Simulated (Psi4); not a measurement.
# M06-2X/def2-TZVPP run of SO2 (sulfur dioxide)

Aim: the vertical ionisation energy of SO2 (sulfur dioxide) at M06-2X/def2-TZVPP, from 2 runs. 

Program for the calculation: Psi4 1.11.

6 further runs of the same task are left out: 6 that didn't finish.

**The experiment to reproduce.**

NIST CCCBDB quotes, for the gas: vertical ionisation energy 12.5 eV; dipole moment 1.63 D.

The results are compared with them further down.

## 1. The system as given

SO2: 3 atoms, total charge 0, spin state singlet. SMILES: `O=S=O`. The shape is that of a PBE0-D4/def2-TZVP optimisation.

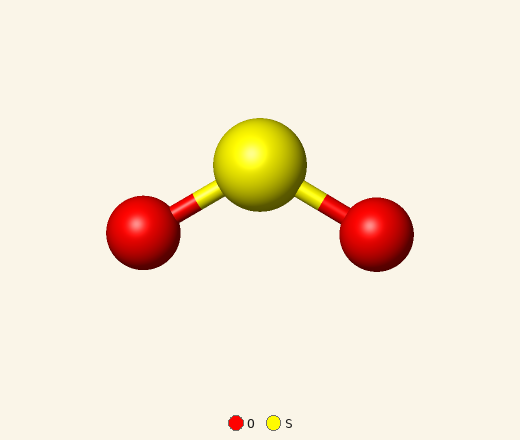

Viewed from a chosen angle; oxygen red, sulfur yellow.

## 2. Energy and gradient at M06-2X/def2-TZVPP

The input, o2s.xyz:

```xyz
3
O2S
O     -0.974420     0.645900    -0.459510
S      0.269520     0.357380     0.186790
O      0.704900    -1.003280     0.272720
```

The input, run_ase.py:

```python
import numpy as np
from ase.calculators.psi4 import Psi4
from ase.io import read

a = read('o2s.xyz')
calc = Psi4(atoms=a, method='m06-2x', basis='def2-TZVPP', memory='2200MB', num_threads=1, charge=0, multiplicity=1, label='o2s')
calc.psi4.set_options({'puream': True, 'e_convergence': 1e-09, 'd_convergence': 1e-08, 'scf_type': 'pk', 'dft_radial_points': 99, 'dft_spherical_points': 590})
a.calc = calc

forces = a.get_forces()
print(f'energy: {a.get_potential_energy():.6f} eV')
print('forces / eV A^-1')
print(np.round(forces, 5))
```

Started as:

```console
$ python run_ase.py
```

o2s.dat:

```text
[...]
  Running in c1 symmetry.
[...]
  Nuclear repulsion =  108.393821834018638
[...]
  Multiplicity = 1
[...]
  Nalpha       = 16
  Nbeta        = 16
[...]
    Number of basis functions: 104
[...]
   @RKS iter   1:  -548.44767324046222    5.16569e-02   6.85790e-03 ADIIS/DIIS
[...]
   @RKS iter  11:  -548.62671543137799   -2.62617e-11   2.07296e-09 DIIS
[...]
    Orbital Energies [Eh]
    ---------------------
    Doubly Occupied:
       1A    -90.088008     2A    -19.687001     3A    -19.686974
       4A     -8.427571     5A     -6.347305     6A     -6.345827
       7A     -6.343375     8A     -1.276324     9A     -1.179553
      10A     -0.729951    11A     -0.582702    12A     -0.581836
      13A     -0.576474    14A     -0.447046    15A     -0.443362
      16A     -0.406293
[...]
  @RKS Final Energy:  -548.62671543137799
   => Energetics <=
    Nuclear Repulsion Energy =            108.3938218340186381
    One-Electron Energy =                -971.0506004019516695
    Two-Electron Energy =                 334.4560854691499685
    DFT Exchange-Correlation Energy =     -20.4260223325949006
    Empirical Dispersion Energy =           0.0000000000000000
    VV10 Nonlocal Energy =                  0.0000000000000000
    Total Energy =                       -548.6267154313781020
[...]
 Multipole Moments:
 ------------------------------------------------------------------------------------
     Multipole            Electronic (a.u.)      Nuclear  (a.u.)        Total (a.u.)
 ------------------------------------------------------------------------------------
 L = 1.  Multiply by 2.5417464519 to convert [e a0] to [Debye]
 Dipole X            :          0.4018896            0.0033937            0.4052833
 Dipole Y            :          0.5329013            0.0045000            0.5374013
 Dipole Z            :          0.2785284            0.0023520            0.2808804
 Magnitude           :                                                    0.7293480
[...]
  -Total Gradient:
     Atom            X                  Y                   Z
    ------   -----------------  -----------------  -----------------
       1       -0.007962248495     0.002569137800    -0.004056415348
       2        0.004555712578     0.006041533814     0.003157404243
       3        0.003412914851    -0.008602212588     0.000903432077
[...]
```

Standard output:

```text
energy: -14928.893337 eV
forces / eV A^-1
[[ 0.40944 -0.13211  0.20859]
 [-0.23426 -0.31067 -0.16236]
 [-0.1755   0.44234 -0.04646]]
```

Run time: 43 s. Hardware: 1 thread of Intel Xeon Platinum 8259CL at 2.50GHz (Skylake/Cascade Lake), shared host; peak memory 0.97 GiB.

## 3. The doublet cation

The input, job.json:

```json
{
 "schema_name": "qcschema_input",
 "schema_version": 1,
 "molecule": {
  "schema_name": "qcschema_molecule",
  "schema_version": 2,
  "symbols": ["O", "S", "O"],
  "geometry": [-1.84138693, 1.2205741, -0.86834805, 0.50931899, 0.67535032, 0.35298194, 1.33206795, -1.89592443, 0.51536611],
  "molecular_charge": 1,
  "molecular_multiplicity": 2,
  "fix_symmetry": "c1",
  "fix_com": true,
  "fix_orientation": true
 },
 "driver": "gradient",
 "model": {
  "method": "m06-2x",
  "basis": "def2-TZVPP"
 },
 "keywords": {
  "reference": "uks",
  "puream": true,
  "e_convergence": 1e-09,
  "d_convergence": 1e-08,
  "scf_type": "pk",
  "dft_radial_points": 99,
  "dft_spherical_points": 590,
  "maxiter": 100
 }
}
```

Started as:

```console
$ psi4 --qcschema job.json -n 1 --memory 2200MB
```

stdout:

```text
[...]
  Running in c1 symmetry.
[...]
  Nuclear repulsion =  108.393821819493866
[...]
  Multiplicity = 2
[...]
  Nalpha       = 16
  Nbeta        = 15
[...]
    Number of basis functions: 104
[...]
   @UKS iter   1:  -547.95619582946654    5.43137e-01   6.51766e-03 DIIS/ADIIS
[...]
   @UKS iter  14:  -548.16178682068517   -1.29603e-11   6.76840e-09 DIIS
[...]
   @S^2 Observed:                7.621155224E-01
[...]
    Orbital Energies [Eh]
    ---------------------
    Alpha Occupied:
       1A    -90.447679     2A    -20.054360     3A    -20.054331
       4A     -8.786251     5A     -6.705611     6A     -6.704937
       7A     -6.702664     8A     -1.626198     9A     -1.532553
      10A     -1.074203    11A     -0.928469    12A     -0.918032
      13A     -0.902883    14A     -0.784456    15A     -0.779635
      16A     -0.764653
    Alpha Virtual:
      17A     -0.406472    18A     -0.214080    19A     -0.198103
      20A      0.009303    21A      0.011338    22A      0.058010
      23A      0.074212    24A      0.094227    25A      0.101712
[...]
  @UKS Final Energy:  -548.16178682068517
   => Energetics <=
    Nuclear Repulsion Energy =            108.3938218194938656
    One-Electron Energy =                -960.1007634743790504
    Two-Electron Energy =                 323.7712066378628606
    DFT Exchange-Correlation Energy =     -20.2260518036628199
    Empirical Dispersion Energy =           0.0000000000000000
    VV10 Nonlocal Energy =                  0.0000000000000000
    Total Energy =                       -548.1617868206851654
[...]
 Multipole Moments:
 ------------------------------------------------------------------------------------
     Multipole            Electronic (a.u.)      Nuclear  (a.u.)        Total (a.u.)
 ------------------------------------------------------------------------------------
 L = 1.  Multiply by 2.5417464519 to convert [e a0] to [Debye]
 Dipole X            :         -3.5330534            4.0745520            0.5414986
 Dipole Y            :         -4.6847835            5.4028025            0.7180189
 Dipole Z            :         -2.4485717            2.8238555            0.3752838
 Magnitude           :                                                    0.9744793
[...]
  -Total Gradient:
     Atom            X                  Y                   Z
    ------   -----------------  -----------------  -----------------
       1       -0.013690773097    -0.018508074663    -0.009527800645
       2        0.027706654401     0.036738968796     0.019202044870
       3       -0.013997709369    -0.018206798427    -0.009661650225
[...]
```

The result, in JSON:

```text
{
 "driver": "gradient",
 "model": {
  "method": "m06-2x",
  "basis": "def2-TZVPP"
 },
 "success": true,
 "return_result": [-0.013690773096651676, -0.01850807466279073, -0.009527800645177054, 0.027706654400851738, 0.03673896879615529, 0.019202044870027718, -0.013997709369475461, -0.01820679842732892, -0.009661650224968222],
 "properties": {
  "calcinfo_nbasis": 104,
  "calcinfo_nmo": 104,
  "calcinfo_nalpha": 16,
  "calcinfo_nbeta": 15,
  "calcinfo_natom": 3,
  "nuclear_repulsion_energy": 108.39382181949387,
  "return_energy": -548.1617868206852,
  "return_gradient": [-0.013690773096651676, -0.01850807466279073, -0.009527800645177054, 0.027706654400851738, 0.03673896879615529, 0.019202044870027718, -0.013997709369475461, -0.01820679842732892, -0.009661650224968222],
  "scf_one_electron_energy": -960.100763474379,
  "scf_two_electron_energy": 323.77120663786286,
  "scf_xc_energy": -20.22605180366282,
  "scf_dipole_moment": [0.5414985967811785, 0.7180189312581922, 0.3752837902191284],
  "scf_total_energy": -548.1617868206852,
  "scf_total_gradient": [-0.013690773096651676, -0.01850807466279073, -0.009527800645177054, 0.027706654400851738, 0.03673896879615529, 0.019202044870027718, -0.013997709369475461, -0.01820679842732892, -0.009661650224968222],
  "scf_iterations": 14
 }
}
```

Wall time 61 s (1 thread of Intel Xeon Platinum 8259CL at 2.50GHz (Skylake/Cascade Lake), shared host); peak memory 0.96 GiB.

## 4. Outcome

Level: M06-2X/def2-TZVPP.

| quantity | value |
| --- | --- |
| singlet SO2: total energy | -548.62672 Eh |
| singlet SO2: dipole moment | 1.85 D |
| singlet SO2: HOMO energy | -11.06 eV |
| singlet SO2: LUMO energy | -2.28 eV |
| singlet SO2: HOMO–LUMO gap | 8.78 eV |
| singlet SO2: largest force on an atom | 0.478 eV/Å |
| doublet cation: total energy | -548.16179 Eh |
| doublet cation: HOMO energy (highest over α and β) | -20.14 eV |
| doublet cation: LUMO energy (lowest over α and β) | -14.35 eV |
| doublet cation: ⟨S²⟩ | 0.762 |
| doublet cation: largest force on an atom | 2.564 eV/Å |
| vertical ionisation energy (to the doublet cation) | 12.651 eV |

What this shows: Removing an electron at fixed nuclei costs 12.65 eV (292 kcal/mol). The largest force (singlet SO2) is 0.48 eV/Å: the shape isn't a stationary point for this species at this level. The negative HOMO energy of the first species, 11.06 eV, lies 1.60 eV below that difference. The measured vertical value is 12.50 eV (NIST CCCBDB): this level is 0.15 eV (1.2 %) too high. At M06-2X/def2-TZVPP: Experiment gives 1.63 D for the dipole moment (NIST CCCBDB), so the computed value is 0.22 D (14 %) too high.
